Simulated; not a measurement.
## Collinear magnetic orders of MnCuO2 (Crednerite)

Aim: find out whether MnCuO2 (Crednerite) carries moments, and which collinear order costs least.

Program: an electronic-structure code. Level of theory: PBEsol with U = 6 eV on Cu d and U = 4 eV on Mn d; plane-wave spin-polarised DFT, collinear, default PAW files, self-consistent single point. Results are calculated unless marked as measured.

The database entry behind the starting cell differs from later determinations by our own check (a about 1 % short, old inner coordinates), so it need not match the best structure at ambient conditions.

**1. The starting structure**

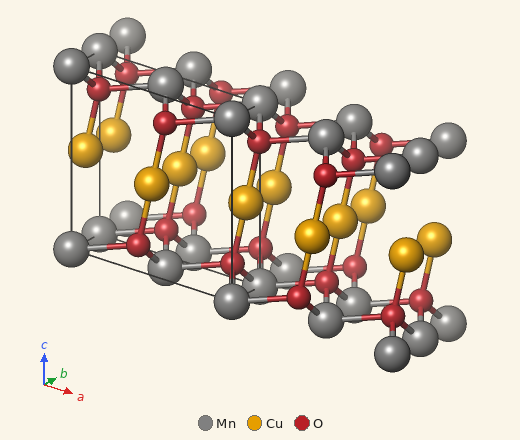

The starting structure, seen slightly off an axis (manganese grey, copper orange, oxygen red). 2×2×1 cells are drawn. This picture shows the conventional cell, with its axes. Some periodic images of atoms are drawn too.

**2. Run 1 (ferro ++)**

The density is converged from the given moments; the state reached depends on that start.

All moments start parallel, the simplest order.

input.yaml

```yaml
crystal:
  lattice:
    - [2.765, -1.442, 0.0]
    - [2.765, 1.442, 0.0]
    - [-1.4867050749, 0.0, 5.7075486875]
  atoms:
    - { symbol: Mn, position: [0.0, 0.0, 0.0], spin: 4.5 }
    - { symbol: Cu, position: [0.5, 0.5, 0.5], spin: 1.0 }
    - { symbol: O, position: [0.416, 0.416, 0.143] }
    - { symbol: O, position: [0.584, 0.584, 0.857] }
magnetization:
  spin_polarized: true
kpoints:
  mp_grid: { grid: [10, 10, 4] }
hamiltonian:
  xc: pbesol
  hubbard:
    sites:
      - { species: Cu, l: d, u_eff: 6.0 }
      - { species: Mn, l: d, u_eff: 4.0 }
scf:
  occupations: { method: fermi_dirac, width: 0.1 }
checkpoint:
  write: ground.run
  compress: false
  write_wavefunctions: false
  write_every: 100000
output:
  write_density: true
  write_potential: true
  elf: true
  volumetric_format: npy
```

Run with:

```bash
> dft run input.yaml --threads 4 --pin off --max-ram 8192MiB --backend cpu --events-out ev --progress --plain --runs-dir out
```

Numbers of over 12 decimals in the logs are rounded to 6 here.

The log of the run:

```text
Mn: projections on atomic orbitals take those of the free atom [Ne] 3s2 3p6 3d5 4s2, of charge +0.00 (hamiltonian.pseudopotentials.projection_atoms); the dataset's partial waves leave at most 9.0e-7 of an orbital's norm unspanned inside its sphere
Cu: projections on atomic orbitals take those of the free atom [Ne] 3s2 3p6 3d10 4s1, of charge +0.00 (hamiltonian.pseudopotentials.projection_atoms); the dataset's partial waves leave at most 2.0e-6 of an orbital's norm unspanned inside its sphere
O: projections on atomic orbitals take those of the free atom [He] 2s2 2p4, of charge +0.00 (hamiltonian.pseudopotentials.projection_atoms); the dataset's partial waves leave at most 1.9e-8 of an orbital's norm unspanned inside its sphere
Engine: dft, aarch64-unknown-linux-gnu
Pseudopotentials: kind: paw
Pseudopotential: Mn, paw, valence charge 15, recommended cutoff 420 eV (normal), Mn.paw
Pseudopotential: Cu, paw, valence charge 19, recommended cutoff 420 eV (normal), Cu.paw
Pseudopotential: O, paw, valence charge 6, recommended cutoff 420 eV (normal), O.paw
Functional definition: PBEsol
  exchange = pbesol_x
  correlation = pbesol_c
Crystal: 4 atoms, lattice volume = 45.513 Å³
Basis set: ecut = 420 eV, 883 PW (Γ)
Bands: 31, of which v1, the nominal top of the filled ones, is band 23 counted from 1 (22 counted from 0)
Symmetry: 4 space group operations
Space group: C2/m (ITA 12), of the structure as read, at distance tolerance 3.6e-5 Å
Magnetic group: BNS 12.58 (UNI 65), of the structure as read, at distance tolerance 3.6e-5 Å
k-points: 117 of 400
Non-local potential: Mn, projectors of the file, l = 0: 3, l = 1: 2, l = 2: 3, l = 3: 1
Non-local potential: Cu, projectors of the file, l = 0: 3, l = 1: 2, l = 2: 3, l = 3: 1
Non-local potential: O, projectors of the file, l = 0: 2, l = 1: 2, l = 2: 1
PAW form: soft (Blöchl's): semilocal exchange-correlation on the pseudo side does not see the compensation charge
PAW frozen core: Mn, regenerated for the run's functional, and the local potential with it (the file was generated under x = pbe(κ = 0.804, μ = 0.219515), c = pbe(β = 0.066725))
PAW frozen core: Cu, regenerated for the run's functional, and the local potential with it (the file was generated under x = pbe(κ = 0.804, μ = 0.219515), c = pbe(β = 0.066725))
PAW frozen core: O, regenerated for the run's functional, and the local potential with it (the file was generated under x = pbe(κ = 0.804, μ = 0.219515), c = pbe(β = 0.066725))
PAW one-centre angular grid: Mn, 590 points (default); XC on 64 Gauss nodes
PAW one-centre angular grid: Cu, 590 points (default); XC on 64 Gauss nodes
PAW one-centre angular grid: O, 110 points (default); XC on 64 Gauss nodes
Initial density: superposition of atomic densities (chi_scale 0.1, normalization cell, long waves kept (reshape's long-wave potential 0.39 eV rms))
Starting moments: Σ|m| = 5.5 μB on 2 of 4 sites
Initial wavefunctions: pseudopotential atomic-orbital guess
Functional: x = pbesol(κ = 0.804, μ = 0.123457), c = pbesol(β = 0.046)
SCF iter   1: F=—  HF=-11574.477073 eV  |F-HF|=—  |Δ(HF+E_count)|=         —  Δρ=1.04e-1 (↑7.67e-2 ↓1.04e-1)  dr2=4.77e0  dr2_m=2.13e0  M=4.000 μB ∫|m|=4.297 μB  β_m=0.30  ethr=3.10e-3  ⟨swp⟩=5.1  Hψ=24835  notcnv=0
preconditioner: auto → Kerker (q_TF=auto, 2.733 Å⁻¹)  [metal: Δε(μ)=0.018 eV  Ē_g=12.737 eV  σ=0.100 eV  W_gap=0.04  n_scr=16 (ndim 8)  ℏωp=30.1 eV  f_vac=0.001  D(μ)=0.37/eV (n_scr^D=2)]
spin=Collinear: Kerker preconditioning applied to the charge; magnetization (m = ρ↑ − ρ↓) channel mixes plain (no charge-response kernel on spin).
SCF iter   2: F=—  HF=-11574.171476 eV  |F-HF|=—  |Δ(HF+E_count)|=   3.06e-1  Δρ=5.90e-2 (↑5.51e-2 ↓5.90e-2)  dr2=6.02e-1  dr2_m=1.16e0  M=3.999 μB ∫|m|=4.276 μB  β_m=0.30  ethr=3.10e-3  ⟨swp⟩=3.2  Hψ=15197  notcnv=0  defer=269
SCF iter   3: F=—  HF=-11574.452188 eV  |F-HF|=—  |Δ(HF+E_count)|=   2.81e-1  Δρ=4.39e-2 (↑4.39e-2 ↓4.01e-2)  dr2=1.83e-1  dr2_m=6.58e-1  M=3.991 μB ∫|m|=4.233 μB  β_m=0.30  ethr=1.31e-3  ⟨swp⟩=2.3  Hψ=9912  notcnv=0  defer=265
SCF iter   4: F=—  HF=-11574.668862 eV  |F-HF|=—  |Δ(HF+E_count)|=   2.17e-1  Δρ=3.24e-2 (↑3.24e-2 ↓2.64e-2)  dr2=3.53e-2  dr2_m=3.54e-1  M=3.982 μB ∫|m|=4.205 μB  β_m=0.30  ethr=3.99e-4  ⟨swp⟩=2.3  Hψ=12921  notcnv=0  defer=258
SCF iter   5: F=—  HF=-11574.778496 eV  |F-HF|=—  |Δ(HF+E_count)|=   1.10e-1  Δρ=2.44e-2 (↑2.44e-2 ↓1.97e-2)  dr2=2.46e-2  dr2_m=2.00e-1  M=3.979 μB ∫|m|=4.180 μB  β_m=0.30  ethr=7.67e-5  ⟨swp⟩=1.8  Hψ=8453  notcnv=0  defer=253
SCF iter   6: F=—  HF=-11574.837999 eV  |F-HF|=—  |Δ(HF+E_count)|=   5.95e-2  Δρ=1.72e-2 (↑1.51e-2 ↓1.72e-2)  dr2=6.27e-3  dr2_m=1.06e-1  M=3.982 μB ∫|m|=4.164 μB  β_m=0.30  ethr=5.36e-5  ⟨swp⟩=2.0  Hψ=12297  notcnv=0  defer=254
SCF iter   7: F=—  HF=-11574.873669 eV  |F-HF|=—  |Δ(HF+E_count)|=   3.57e-2  Δρ=1.29e-2 (↑1.29e-2 ↓1.25e-2)  dr2=4.58e-3  dr2_m=6.62e-2  M=3.979 μB ∫|m|=4.144 μB  β_m=0.30  ethr=1.36e-5  ⟨swp⟩=2.0  Hψ=13227  notcnv=0  defer=268
Mixer restart at iter 7: flushing history
spin-set hold released at iteration 7 (site moments contracting): the magnetisation degrees of freedom join the quasi-Newton model from the next iteration; the mixer history was flushed
SCF iter   8: F=—  HF=-11574.894321 eV  |F-HF|=—  |Δ(HF+E_count)|=   2.07e-2  Δρ=9.72e-3 (↑9.72e-3 ↓9.58e-3)  dr2=2.08e-3  dr2_m=3.85e-2  M=3.979 μB ∫|m|=4.131 μB  β_m=0.65  ethr=9.96e-6  ⟨swp⟩=1.7  Hψ=10874  notcnv=0  defer=268
SCF iter   9: F=—  HF=-11574.926076 eV  |F-HF|=—  |Δ(HF+E_count)|=   3.18e-2  Δρ=2.85e-3 (↑2.85e-3 ↓7.72e-4)  dr2=1.90e-3  dr2_m=1.33e-3  M=3.979 μB ∫|m|=4.085 μB  β_m=0.71  ethr=4.53e-6  ⟨swp⟩=2.0  Hψ=13111  notcnv=0  defer=269
SCF iter  10: F=—  HF=-11574.926436 eV  |F-HF|=—  |Δ(HF+E_count)|=   3.60e-4  Δρ=1.16e-3 (↑5.86e-4 ↓1.16e-3)  dr2=2.98e-4  dr2_m=2.59e-4  M=3.980 μB ∫|m|=4.078 μB  β_m=0.82  ethr=4.12e-6  ⟨swp⟩=2.0  Hψ=12389  notcnv=0  defer=279
SCF iter  11: F=—  HF=-11574.926568 eV  |F-HF|=—  |Δ(HF+E_count)|=   1.32e-4  Δρ=2.99e-4 (↑2.18e-4 ↓2.99e-4)  dr2=4.65e-5  dr2_m=1.83e-5  M=3.981 μB ∫|m|=4.074 μB  β_m=0.91  ethr=6.48e-7  ⟨swp⟩=2.0  Hψ=10663  notcnv=0  defer=279
SCF iter  12: F=—  HF=-11574.926610 eV  |F-HF|=—  |Δ(HF+E_count)|=   4.24e-5  Δρ=3.66e-4 (↑3.44e-4 ↓3.66e-4)  dr2=1.21e-4  dr2_m=1.01e-6  M=3.981 μB ∫|m|=4.072 μB  β_m=0.62  ethr=1.01e-7  ⟨swp⟩=2.0  Hψ=12347  notcnv=0  defer=279  recentre
SCF iter  13: F=—  HF=-11574.926567 eV  |F-HF|=—  |Δ(HF+E_count)|=   4.29e-5  Δρ=3.74e-5 (↑3.74e-5 ↓3.41e-5)  dr2=3.97e-6  dr2_m=1.81e-7  M=3.981 μB ∫|m|=4.072 μB  β_m=0.81  ethr=1.01e-7  ⟨swp⟩=2.0  Hψ=12283  notcnv=0  defer=279
SCF iter  14: F=—  HF=-11574.926567 eV  |F-HF|=—  |Δ(HF+E_count)|=   8.55e-8  Δρ=2.85e-5 (↑2.85e-5 ↓2.60e-5)  dr2=1.88e-6  dr2_m=8.00e-9  M=3.981 μB ∫|m|=4.072 μB  β_m=0.91  ethr=8.63e-9  ⟨swp⟩=2.3  Hψ=9747  notcnv=0  defer=279
SCF iter  15: F=—  HF=-11574.926567 eV  |F-HF|=—  |Δ(HF+E_count)|=   3.70e-7  Δρ=8.53e-6 (↑8.53e-6 ↓6.91e-6)  dr2=1.67e-7  dr2_m=6.25e-10  M=3.981 μB ∫|m|=4.072 μB  β_m=0.95  ethr=4.08e-9  ⟨swp⟩=2.2  Hψ=9562  notcnv=0  defer=279
SCF iter  16: F=-11574.926567 eV  HF=-11574.926567 eV  |F-HF|=1.81e-8  |Δ(HF+E_count)|=   2.83e-9  Δρ=7.24e-6 (↑7.24e-6 ↓4.77e-6)  dr2=3.31e-8  dr2_m=2.92e-9  M=3.981 μB ∫|m|=4.072 μB  ethr=2.17e-10  ⟨swp⟩=5.3  Hψ=17889  notcnv=0
SCF 1 converged in 16 iterations: F = -11574.926567 eV  dr2 = 3.31e-8
  greatest PAW one-centre occupation: 1.002 electrons in one spin orbital (limit 2), on the Mn atom at site 0 (counted from 0), in its partial waves of l = 1
SCF converged after 16 iterations
Magnetization: 3.9810 μB (24.9905 up, 21.0095 down)
Absolute magnetization: 4.0794 μB (∫|ρ↑−ρ↓|, with the PAW one-centre terms)
Spin contamination: 0.0481 ħ² per cell (⟨S²⟩ above its minimum at these occupations)
Per-site moments (μB) at R_I (Å): [(3.091913, 0.738364), (0.013592, 0.840952), (0.035150, 0.738364), (0.035150, 0.738364)]
Free energy (F): -11574.926567 eV
Harris-Foulkes:  -11574.926567 eV  (|F-HF|=1.81e-8)
Internal energy: -11574.921391 eV  (E = F + TS)
E sigma→0 (E₀):  -11574.923979 eV
Entropy (-TS):   -0.005176 eV (-1.294 meV/atom)
Fermi energy:    11.313576 eV
--- Per-component energies (eV) ---
  E_band       = -772.104231
  E_kinetic    = 954.688301
  E_local      = -7715.740229  (includes V_loc(G=0)·N_el)
  E_nonlocal   = 750.292285
  E_hartree    = 3278.182031
  E_xc         = -344.708599
  E_vxc        = -443.675770  (∫ρ·V_xc dr)
  E_hubbard    = 2.215812  (on-site DFT+U / exact-exchange correction)
  E_vhub       = -35.245906  (the Hubbard potential's part of the band-sum identity)
  E_paw        = -3213.764000  (= ΣΔE_a)
  E_vpaw       = -838.795492  (= ΣTr[D̂ρ^β])
  E_aug_tail   = 0.005246  (compensation charges beyond the density's cutoff)
  E_ewald      = -5286.538666
  E_core_change = 0.446428  (= ΣΔE_core)
  E_smearing   = -0.005176  (= −TS)
  E_closure    = 0.000000  (closes the sum)
  Σ components = -11574.926567   (vs F -11574.926567, Δ=0.00e0)
--- Band table (eV; the first three rows and the last of 234) ---
  k-point 0 ↑: bands = [... 19 lower, 6.9812, 7.1806, 7.8753, 8.1671, 8.7603, 11.3275, 11.6575, 14.5961, ... 4 higher]
  k-point 1 ↑: bands = [... 19 lower, 6.7530, 6.7553, 8.1075, 8.6280, 8.9634, 11.2876, 12.0383, 14.5505, ... 4 higher]
  k-point 2 ↑: bands = [... 19 lower, 6.6112, 6.6548, 8.2842, 8.9601, 8.9907, 11.2205, 12.5944, 14.5042, ... 4 higher]
  k-point 116 ↓: bands = [... 19 lower, 7.7421, 9.2597, 12.8569, 14.2199, 14.2357, 14.5883, 15.3739, 15.4495, ... 4 higher]
Occupation matrices written to <dir>
```

The job ended after 6.9 s (4 threads of Arm Neoverse V2, shared host; peak memory 0.59 GiB).

Reading the cycles: dr2 is the Hartree energy of the density residual (eV), the measure of convergence; HF is the Harris–Foulkes estimate of the energy, which meets the free energy F at convergence.

Site moment by atom:

```tsv
atom	site moment (μB)
Mn1	3.09
Cu2	0.01
O3	0.04
O4	0.04
```

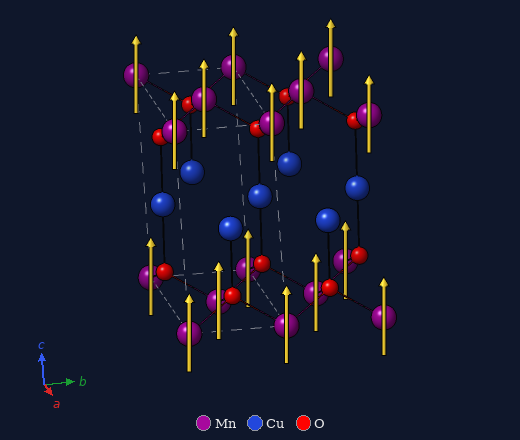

Site moment as arrows, the longest 3.09 μB. Up and down stand for the sign. Arrows give size and sign along the axis of quantisation, drawn up and down the page. 1×2×1 conventional cells are drawn. Some periodic images of atoms are drawn too.

The run ends ferromagnetic, with moments up to 3.09 μB; some typed moments fell under 0.15 μB.

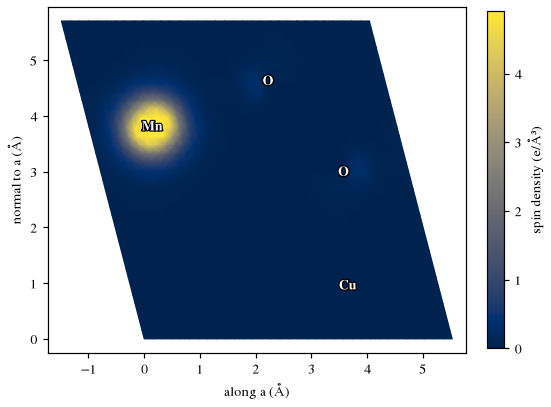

Spin density in the ac plane of the conventional cell at fractional y = 0.000, with atoms of Mn and Cu and O within 0.2 Å of it. The map starts off the cell's origin, so that atoms lie inside it.

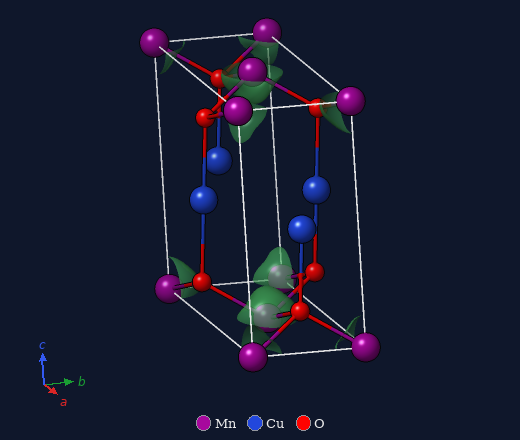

Surface of spin density = 0.51 e/Å³, which holds about 70 % of the integral of its size.

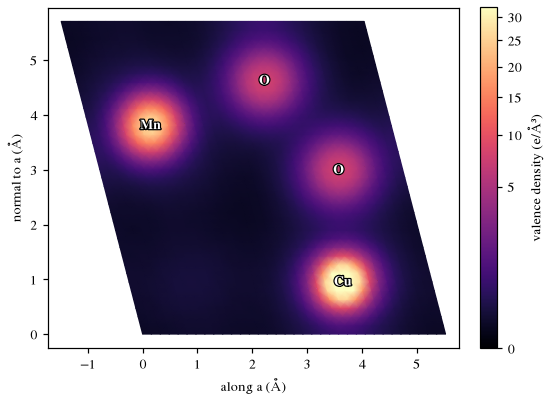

Valence density in the ac plane of the conventional cell at fractional y = 0.000, with atoms of Mn and Cu and O within 0.2 Å of it. It is the smooth field of the valence electrons, not physical close to the nuclei. The map starts off the cell's origin, so that atoms lie inside it. The colour scale is stretched toward low values.

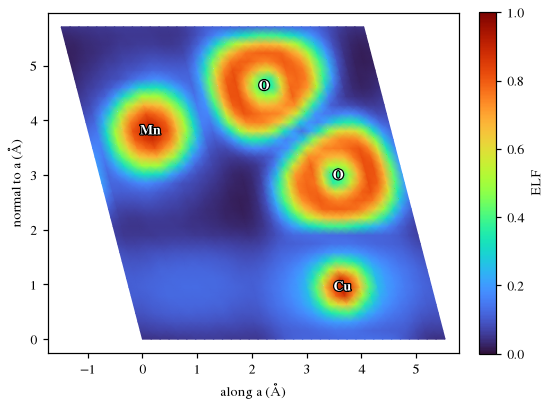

ELF in the ac plane of the conventional cell at fractional y = 0.000, with atoms of Mn and Cu and O within 0.2 Å of it. It is the smooth field of the valence electrons, not physical close to the nuclei. The map starts off the cell's origin, so that atoms lie inside it.

**3. Start 2: antiferro q=(0,1/2,1/2) +−−+**

Wavevectors q are in fractions of the reciprocal vectors of the first cell as typed.

Now an order with opposed moments, at the same cutoff and smearing.

To compare like with like, the orbital state of the lowest run so far is carried over.

This order needs a doubled cell of 8 atoms.

input.yaml

```yaml
crystal:
  lattice:
    - [2.765, -1.442, 0.0]
    - [5.53, 2.884, 0.0]
    - [1.2782949251, 1.442, 5.7075486875]
  atoms:
    - { symbol: Mn, position: [0.0, 0.0, 0.0], spin: 4.5 }
    - { symbol: Mn, position: [0.0, 0.5, 0.0], spin: -4.5 }
    - { symbol: Cu, position: [0.5, 0.0, 0.5], spin: -1.0 }
    - { symbol: Cu, position: [0.5, 0.5, 0.5], spin: 1.0 }
    - { symbol: O, position: [0.416, 0.1365, 0.143] }
    - { symbol: O, position: [0.416, 0.6365, 0.143] }
    - { symbol: O, position: [0.584, 0.8635, 0.857] }
    - { symbol: O, position: [0.584, 0.3635, 0.857] }
magnetization:
  spin_polarized: true
kpoints:
  mp_grid: { grid: [9, 5, 4] }
hamiltonian:
  xc: pbesol
  hubbard:
    occupation_matrices:
      a0_more:
        matrix:
          - [0.9892, 0.0037, 0.0, -0.0087, 0.0]
          - [0.0037, 0.9843, 0.0, 0.0144, 0.0]
          - [0.0, 0.0, 0.6605, 0.0, -0.2513]
          - [-0.0087, 0.0144, 0.0, 0.9718, 0.0]
          - [0.0, 0.0, -0.2513, 0.0, 0.7991]
      a0_less:
        matrix:
          - [0.0722, 0.0019, 0.0, 0.0105, 0.0]
          - [0.0019, 0.0998, 0.0, -0.0337, 0.0]
          - [0.0, 0.0, 0.222, 0.0, 0.1027]
          - [0.0105, -0.0337, 0.0, 0.1284, 0.0]
          - [0.0, 0.0, 0.1027, 0.0, 0.1668]
      a1_more:
        matrix:
          - [0.9298, -0.0042, 0.0, -0.002, 0.0]
          - [-0.0042, 0.9977, 0.0, 0.0001, 0.0]
          - [0.0, 0.0, 0.997, 0.0, 0.0002]
          - [-0.002, 0.0001, 0.0, 0.9951, 0.0]
          - [0.0, 0.0, 0.0002, 0.0, 0.9963]
      a1_less:
        matrix:
          - [0.9272, -0.0021, 0.0, -0.0012, 0.0]
          - [-0.0021, 0.9979, 0.0, 0.0001, 0.0]
          - [0.0, 0.0, 0.9975, 0.0, -0.0004]
          - [-0.0012, 0.0001, 0.0, 0.995, 0.0]
          - [0.0, 0.0, -0.0004, 0.0, 0.9961]
    sites:
      - { site: 0, l: d, u_eff: 4.0, starting_ns: [{ spin: up, occupation_matrix: a0_more }, { spin: down, occupation_matrix: a0_less }] }
      - { site: 1, l: d, u_eff: 4.0, starting_ns: [{ spin: up, occupation_matrix: a0_less }, { spin: down, occupation_matrix: a0_more }] }
      - { site: 2, l: d, u_eff: 6.0, starting_ns: [{ spin: up, occupation_matrix: a1_less }, { spin: down, occupation_matrix: a1_more }] }
      - { site: 3, l: d, u_eff: 6.0, starting_ns: [{ spin: up, occupation_matrix: a1_more }, { spin: down, occupation_matrix: a1_less }] }
scf:
  occupations: { method: fermi_dirac, width: 0.1 }
  lower_state_search: "off"
checkpoint:
  write: ground.run
  compress: false
  write_wavefunctions: false
  write_every: 100000
```

The log of the run:

```text
[...]
Crystal: 8 atoms, lattice volume = 91.027 Å³
Basis set: ecut = 420 eV, 1773 PW (Γ)
Bands: 62, of which v1, the nominal top of the filled ones, is band 46 counted from 1 (45 counted from 0)
Symmetry: 2 space group operations
[...]
k-points: 91 of 180
[...]
Starting moments: Σ|m| = 11 μB on 4 of 8 sites
Starting magnetic order: antiferromagnet; a translation exchanges its spin sublattices: spin-degenerate at every k-point
[...]
the translation (0, 0.5, 0) carries every atom to within crystal.symmetry.tolerance of an atom of its element with the starting moment reversed, but both spin channels are solved: the dense FFT box has an odd point count along it
SCF iter   1: F=—  HF=-23150.110613 eV  |F-HF|=—  |Δ(HF+E_count)|=         —  Δρ=9.47e-2 (↑9.47e-2 ↓9.47e-2)  dr2=9.57e0  dr2_m=4.76e0  M=-0.000 μB ∫|m|=7.901 μB  β_m=0.30  ethr=3.10e-3  ⟨swp⟩=5.0  Hψ=37745  notcnv=0  defer=200
[...]
spin=Collinear: Resta preconditioning applied to the charge; magnetization (m = ρ↑ − ρ↓) channel mixes plain (no charge-response kernel on spin).
SCF iter   2: F=—  HF=-23149.140460 eV  |F-HF|=—  |Δ(HF+E_count)|=   9.70e-1  Δρ=5.94e-2 (↑5.94e-2 ↓5.94e-2)  dr2=7.75e-1  dr2_m=2.58e0  M=0.000 μB ∫|m|=7.996 μB  β_m=0.30  ethr=3.10e-3  ⟨swp⟩=3.0  Hψ=22854  notcnv=0  defer=964
[...]
SCF iter  16: F=-23150.038085 eV  HF=-23150.038085 eV  |F-HF|=8.67e-9  |Δ(HF+E_count)|=   2.35e-8  Δρ=1.93e-6 (↑1.93e-6 ↓1.88e-6)  dr2=9.96e-9  dr2_m=1.15e-10  M=0.000 μB ∫|m|=7.773 μB  ethr=5.41e-11  ⟨swp⟩=1.0  Hψ=30372  notcnv=0
SCF 1 converged in 16 iterations: F = -23150.038085 eV  dr2 = 9.96e-9
[...]
SCF converged after 16 iterations
an eigenvalue changed by more than its tolerance at an iteration that met the thresholds in force, so the SCF went on 1 time: the last check found none over its tolerance
Magnetization: 0.0000 μB (46.0000 up, 46.0000 down)
Absolute magnetization: 7.7895 μB (∫|ρ↑−ρ↓|, with the PAW one-centre terms)
[...]
Per-site moments (μB) at R_I (Å): [(3.033495, 0.738364), (-3.033495, 0.738364), (-6.155289869786317e-6, 0.840952), (6.171622211375339e-6, 0.840952), (0.032821, 0.738364), (-0.032822, 0.738364), (0.032821, 0.738364), (-0.032822, 0.738364)]
Free energy (F): -23150.038085 eV
[...]
Internal energy: -23150.036848 eV  (E = F + TS)
E sigma→0 (E₀):  -23150.037467 eV
Entropy (-TS):   -0.001237 eV (-0.155 meV/atom)
Fermi energy:    11.066750 eV
[...]
--- Specified on-site occupations, and those of the state reported ---
  electrons in the specified blocks: 29.8474 specified, 29.9116 found
  site 0 (l=d) ↓: largest change of an orbital's occupation 0.0230; electrons 0.6892 specified, 0.7387 found; spectral distance 0.0264
  site 1 (l=d) ↑: largest change of an orbital's occupation 0.0230; electrons 0.6892 specified, 0.7387 found; spectral distance 0.0264
[...]
Occupation matrices written to <dir>
```

Wall time 23 s (4 threads); peak memory 1.1 GiB; 89 s of CPU time.

Site moment by atom:

```tsv
atom	site moment (μB)
Mn1	3.03
Mn2	-3.03
Cu3	0.00
Cu4	0.00
O5	0.03
O6	-0.03
O7	0.03
O8	-0.03
```

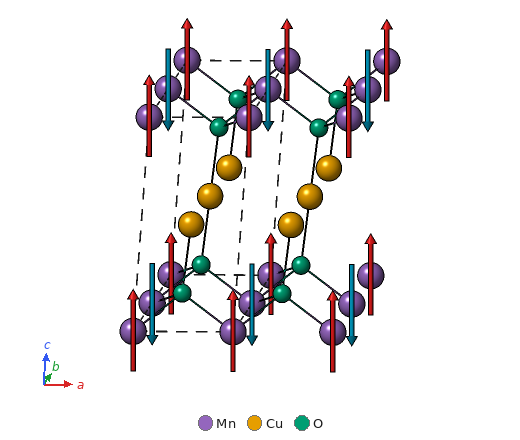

Site moment as arrows, the longest 3.03 μB. Up and down stand for the sign. Arrows give size and sign along the axis of quantisation, drawn up and down the page. The two directions have two colours. Bonds to atoms that aren't drawn are left out. 2×1×1 cells are drawn. Some periodic images of atoms are drawn too.

The run ends antiferromagnetic, with moments up to 3.03 μB; some typed moments fell under 0.15 μB, 23.1 meV an atom below the first run in free energy.

(Continued in part 2 of 2.)

[Logs and program files are shortened in this print: banners, set-up blocks, solver, clock and traceback lines can be left out without a mark of their own.]

[Logs are printed without paths, hosts, clocks, repeated set-up lines and the standing remarks that a program may print on its own settings, such as how far it seeks lower states.]

[Hosts, paths, dates, database ids (printed as entryN), source tags and the programs' standing remarks are cut or masked in the printed files.]

[Where a cell is said to come from a database of computed structures, the database is the Materials Project.]
